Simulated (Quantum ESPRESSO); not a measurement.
# AlN (F-43m): interpolated phonons against the q mesh, part 4 of 4

How many wavevectors do the phonons of AlN (F-43m) need?

Quantum ESPRESSO 7.5; DFT LDA, scalar-relativistic, plane waves, PseudoDojo norm-conserving pseudopotentials.

So far, highest frequency (cm⁻¹): 906 in steps 7, 13 and 18. The relaxed cell has a = 4.333 Å (conventional setting).

**22. Fourier transform to real space, q mesh 3×3×3**

The dynamical matrices of the mesh are Fourier-transformed to force constants in real space, after the long-range dipole part is taken out.

q2r.in reads:

```
 &input
    fildyn='x.dyn',
    zasr='simple',
    flfrc='x.fc',
 /
```

Launch:

```sh
> q2r.x < q2r.in > q2r.out
```

Numbers of over 12 decimals in the logs are rounded to 6 here.

What it wrote:

```text
[banners, grids, parts of the stress and lines that vanish by symmetry left out]
[banner, memory and clock lines left out]
Program Q2R v.7.5

  reading grid info from file x.dyn0

  reading force constants from file x.dyn1
 macroscopic fields = T
   4.50001  -0.00000  -0.00000
  -0.00000   4.50001  -0.00000
[...]
na=            1
[...]
na=            2
[...]
-0.00000  -2.53146  -0.00000
  -0.00000  -0.00000  -2.53146
  alpha Ewald:   0.849153
  nqs=            1
 q=   0.00000000  0.00000000  0.00000000
  reading force constants from file x.dyn2
  alpha Ewald:   0.849153
  nqs=            8
 q=  -0.23570226  0.23570226 -0.23570226
[...]
reading force constants from file x.dyn3
  alpha Ewald:   0.849153
  nqs=            6
[...]
reading force constants from file x.dyn4
  alpha Ewald:   0.849153
  nqs=           12
[...]
q=  -0.00000000  0.47140452  0.47140452
 q=   0.00000000  0.47140452 -0.47140452

      q-space grid ok, #points =   27

      fft-check success (sum of imaginary terms < 10^-12)
```

Wall time 0.59 s (1 thread of Intel Xeon Platinum 8375C at 2.90GHz (Ice Lake), shared host).

**23. Dispersion, q mesh 3×3×3**

From the force constants any wavevector is cheap; points of the mesh come back as solved, but for the sum rule and, in polar crystals, the LO-TO term at Γ; the rest is interpolation.

matdyn.in reads:

```
 &input
    asr='simple',
    flfrc='x.fc',
    flfrq='x.freq',
    flvec='x.modes',
    q_in_band_form=.true.,
    q_in_cryst_coord=.true.,
 /
8
  0.0000000   0.0000000   0.0000000  12  ! GAMMA
  0.0000000   0.5000000   0.5000000  12  ! X
  0.0000000   0.6250000   0.3750000   1  ! U
 -0.3750000   0.3750000  -0.0000000  12  ! K
  0.0000000   0.0000000   0.0000000  12  ! GAMMA
  0.0000000   0.5000000  -0.0000000  12  ! L
 -0.2500000   0.5000000   0.2500000  12  ! W
  0.0000000   0.5000000   0.5000000   1  ! X
```

Launch:

```sh
> matdyn.x -in matdyn.in > matdyn.out
```

What it wrote:

```text
[banner, memory and clock lines left out]
Program MATDYN v.7.5

 mass for atomic type   1 not given; uses mass from file x.fc
 mass for atomic type   2 not given; uses mass from file x.fc
```

Run time: 0.58 s. Hardware: 1 thread.

Matdyn.x, sum rule simple. Phonon branches along the path, in cm⁻¹:

| point | branch 1 | branch 2 | branch 3 | branch 4 | branch 5 | branch 6 |
| --- | --- | --- | --- | --- | --- | --- |
| Γ | 0 | 0 | 0 | 670 | 670 | 906 |
| X | 353 | 353 | 584 | 678 | 678 | 744 |
| U | 323 | 423 | 533 | 667 | 681 | 738 |
| jump to K | 323 | 423 | 533 | 667 | 681 | 738 |
| Γ | 0 | 0 | 0 | 670 | 670 | 906 |
| L | 236 | 236 | 581 | 659 | 659 | 745 |
| W | 380 | 402 | 522 | 671 | 683 | 731 |
| X | 353 | 353 | 584 | 678 | 678 | 744 |

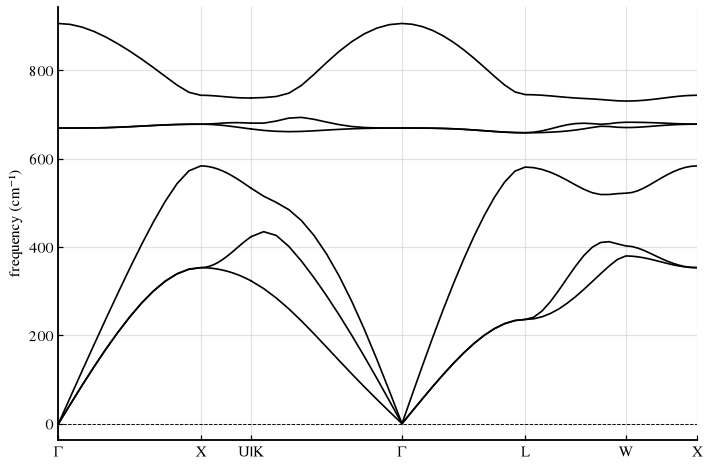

Phonon branches along the path.

**24. Sums over the zone, q mesh 3×3×3**

Sums over the zone need many more wavevectors than were solved, so the interpolation is sampled on a dense mesh.

matdyn.in reads:

```
 &input
    asr='simple',
    flfrc='x.fc',
    dos=.true.,
    fldos='x.dos',
    nk1=18,
    nk2=18,
    nk3=18,
    deltaE=1.0,
 /
```

Launch:

```sh
> matdyn.x -in matdyn.in > matdyn.out
```

What it wrote:

```text
[banner, memory and clock lines left out]
Program MATDYN v.7.5

 mass for atomic type   1 not given; uses mass from file x.fc
 mass for atomic type   2 not given; uses mass from file x.fc
```

Elapsed: 12 s, on 1 thread.

Numbers from this step:

```yaml
zero_point_energy_per_atom: 98.51 meV
heat_capacity_at_300_k: 14.97 J/(mol atoms K)
vibrational_entropy_at_300_k: 10.13 J/(mol atoms K)
```

The phonon density of states has structure finer than the step of the table below, so its rows give means over 50 cm⁻¹, whole bins alone (the curve runs from 0 to 906 cm⁻¹). Peaks (cm⁻¹: height): total 522.0: 0.0163, 672.0: 0.0879, 684.0: 0.0721, 738.0: 0.0314; Al 348.0: 0.00921, 522.0: 0.0151, 672.0: 0.0224, 738.0: 0.00277; N 672.0: 0.0656, 684.0: 0.0583, 738.0: 0.0286.

Tetrahedra. The phonon density of states by wavenumber; means over each step; values in 1/cm⁻¹/cell:

| wavenumber (cm⁻¹) | total | Al | N |
| --- | --- | --- | --- |
| 50 | 1.8e-4 | 1.2e-4 | 6.2e-5 |
| 100 | 8.7e-4 | 5.8e-4 | 2.9e-4 |
| 150 | 0.00209 | 0.00140 | 6.8e-4 |
| 200 | 0.00434 | 0.00299 | 0.00135 |
| 250 | 0.00896 | 0.00641 | 0.00254 |
| 300 | 0.0103 | 0.00774 | 0.00258 |
| 350 | 0.0101 | 0.00797 | 0.00209 |
| 400 | 0.00712 | 0.00575 | 0.00136 |
| 450 | 0.00281 | 0.00211 | 7.0e-4 |
| 500 | 0.00734 | 0.00636 | 9.8e-4 |
| 550 | 0.00581 | 0.00543 | 3.7e-4 |
| 600 | 8.9e-5 | 8.7e-5 | 2.0e-6 |
| 650 | 0.0213 | 0.00569 | 0.0156 |
| 700 | 0.0184 | 0.00393 | 0.0145 |
| 750 | 0.0125 | 0.00127 | 0.0112 |
| 800 | 0.00446 | 0.00106 | 0.00340 |
| 850 | 0.00244 | 7.7e-4 | 0.00168 |

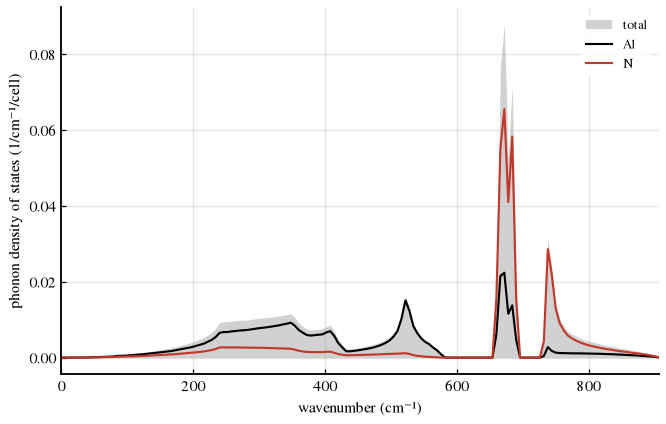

Phonon density of states, plotted against wavenumber.

**25. The two compared: q mesh 4x4x4 and q mesh 3x3x3**

Worked out from the results:

```yaml
root_mean_square_difference_on_the_path: 6 cm⁻¹
largest_difference_on_the_path: 20.8 cm⁻¹
```

The two runs side by side. Further quantities:

| quantity | q mesh 4x4x4 | q mesh 3x3x3 |
| --- | --- | --- |
| CPU time (s, shared host) | 2000 | 1100 |

**26. Outcome**

```yaml
space_group_after_relaxation: F-43m
volume_per_atom: 10.2 Å³
gap_on_the_k_mesh: 3.27 eV
highest_optical_zone_centre_mode_no_lo_to_term: 669.5 cm⁻¹
highest_mode_moved_by_the_lo_to_term: 906.3 cm⁻¹
mean_high_frequency_dielectric_constant: 4.5
largest_born_charge_in_size_third_of_the_trace: 2.53 e
mean_static_dielectric_constant: 8.25
q_mesh: 4×4×4
lowest_mode_on_the_q_mesh_acoustic_ones_at_the_zone_centre_apart: 165.4 cm⁻¹
zero_point_energy_per_atom: 98.7 meV
heat_capacity_at_300_k: 15.0 J/(mol atoms K)
vibrational_entropy_at_300_k: 10.0 J/(mol atoms K)
imaginary_modes_on_the_q_mesh: none
```

What this shows: On the path the q mesh 1x1x1 and the q mesh 4x4x4 part by 86.5 cm⁻¹ in the root mean square and 250 cm⁻¹ at most; the first costs 4 % of the second's CPU time. On the path the q mesh 2x2x2 and the q mesh 4x4x4 part by 7.8 cm⁻¹ in the root mean square and 32 cm⁻¹ at most; the first costs 14 % of the second's CPU time. On the path the q mesh 3x3x3 and the q mesh 4x4x4 part by 6.0 cm⁻¹ in the root mean square and 21 cm⁻¹ at most; the first costs 55 % of the second's CPU time. The two densest meshes still part, so the bands between solved points are not converged. Each mesh is exact only on its own points: even meshes hold the zone-boundary points at one half, odd ones interpolate them. AlN (F-43m) is dynamically stable on the 4×4×4 mesh; its spectrum reaches 906 cm⁻¹. At the LDA level the optical modes of AlN (F-43m) at the zone centre (no LO-TO term) lie at 670 cm⁻¹. Along the directions run, the highest mode that the macroscopic field moves lies at 906 cm⁻¹. Lattice motion raises the mean dielectric constant from 4.5 to 8.247. The Born charge of Al is 2.528 e against a formal charge of +3, somewhat under it. The Lyddane-Sachs-Teller relation holds: (ωLO/ωTO)² is 1.83 and ε₀/ε∞ is 1.83. These are harmonic frequencies at zero temperature: anharmonic shifts and linewidths and thermal expansion are left out. The structure comes from a database and need not be the phase that is stable at ambient conditions.

[Host names and launcher messages were left out of these logs when they were recorded.]

[Logs are printed without paths, hosts, clocks, repeated set-up lines and the standing remarks that a program may print on its own settings, such as how far it seeks lower states.]

[Hosts, paths, dates, database ids (printed as entryN), source tags and the programs' standing remarks are cut or masked in the printed files.]
